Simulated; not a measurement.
**ZnH6: what a guessed cell relaxes into**

Where does this trial cell of ZnH6 go when cell and atoms are let free?

Computed with an electronic-structure code (DFT PBE, scalar-relativistic, plane waves, PAW, unless a step's input says otherwise).

## (1) The system as given

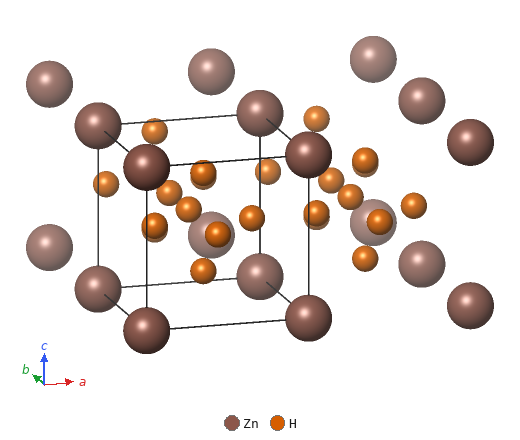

The starting structure, seen slightly off an axis (zinc brown, hydrogen orange). 2×2×1 cells are drawn. Atoms on the faces are drawn again on the opposite ones.

As a file:

```
Zn H
1.0
     3.86107    0.00000    0.00000
     0.00000    3.86107    0.00000
     0.00000    0.00000    3.86107
Zn H
1 6
Direct
  0.00000 0.00000 0.00000
  0.19944 0.50000 0.50000
  0.50000 0.50000 0.80056
  0.50000 0.50000 0.19944
  0.50000 0.19944 0.50000
  0.50000 0.80056 0.50000
  0.80056 0.50000 0.50000
```

The cell is invented: species swapped into a database cell of SmB6 (Pm-3m, No. 221), with Zn on the Sm sites and H on the B sites. Lengths come from tabulated atomic sizes and are only a guess.

## (2) The guess as it stands, on a coarse mesh

input.yaml

```yaml
crystal:
  lattice:
    - [3.8610728, 0.0, 0.0]
    - [0.0, 3.8610728, 0.0]
    - [0.0, 0.0, 3.8610728]
  atoms:
    - { symbol: Zn, position: [0.0, 0.0, 0.0] }
    - { symbol: H, position: [0.19944437, 0.5, 0.5] }
    - { symbol: H, position: [0.5, 0.5, 0.80055563] }
    - { symbol: H, position: [0.5, 0.5, 0.19944437] }
    - { symbol: H, position: [0.5, 0.19944437, 0.5] }
    - { symbol: H, position: [0.5, 0.80055563, 0.5] }
    - { symbol: H, position: [0.80055563, 0.5, 0.5] }
basis:
  ecutwfc: 420
kpoints:
  mp_grid: { grid: [4, 4, 4] }
hamiltonian:
  xc: pbe
scf:
  occupations: { method: gaussian, width: 0.1 }
  lower_state_search: "off"
output:
  forces: true
  stress: true
  eigenvalues: true
```

Started as:

```sh
$ dft run input.yaml --threads 1 --pin off --max-ram 2048MiB --backend cpu --events-out ev --progress --plain --runs-dir out
```

The log of the run, shortened:

```text
Warning: RAYON_NUM_THREADS=1 ignored (pool sized by the plan → 1); use --threads N
[...]
Pseudopotentials: kind: paw
Pseudopotential: Zn, paw, valence charge 12, recommended cutoff 420 eV (normal), Zn.paw
Pseudopotential: H, paw, valence charge 1, recommended cutoff 420 eV (normal), H.paw
Functional definition: PBE
[...]
Crystal: 7 atoms, lattice volume = 57.560 Å³
Basis set: ecut = 420 eV, 1141 PW (Γ), exchange–correlation on 54×54×54 points (8 copies of the dense FFT grid, shifted against one another)
Bands: 16, of which v1, the nominal top of the filled ones, is band 9 counted from 1 (8 counted from 0)
Symmetry: 48 space group operations
Space group: Pm-3m (ITA 221), of the structure as read, at distance tolerance 3.9e-5 Å
[...]
  atom   1  Zn    -0.00000000    -0.00000000     0.00000000
  atom   2  H     -1.46134754     0.00000000     0.00000000
  atom   3  H     -0.00000000     0.00000000     1.46134754
  atom   4  H     -0.00000000     0.00000000    -1.46134754
  atom   5  H     -0.00000000    -1.46134754     0.00000000
  atom   6  H      0.00000000     1.46134754     0.00000000
  atom   7  H      1.46134754    -0.00000000     0.00000000
[...]
--- Stress (GPa, compression-positive) ---
      -12.008233       0.000000       0.000000
       -0.000000     -12.008233      -0.000000
        0.000000       0.000000     -12.008233
  P = ⅓ Tr σ = -12.0082 GPa (-120.082 kbar)
--- Band table (eV; the first three rows and the last of 10) ---
  k-point 0: bands = ["-8.1685", "-4.2970", "-4.2970", "-4.1699", "-4.1699", "-4.1699", "1.2960", "1.5567", "1.5567", "2.2985", "2.2985", "2.2985", "9.6253", "9.6253", "9.6253"]
[...]
```

It took 1.1 s on 1 thread of Arm Neoverse V1, shared host; peak memory 0.27 GiB.

From the probe: pressure -12.0 GPa, largest force 1.46 eV/Å, gap on this mesh none (metal). A guess like this is first relaxed loosely on the coarse mesh.

(Part 1 of 3 ends here.)
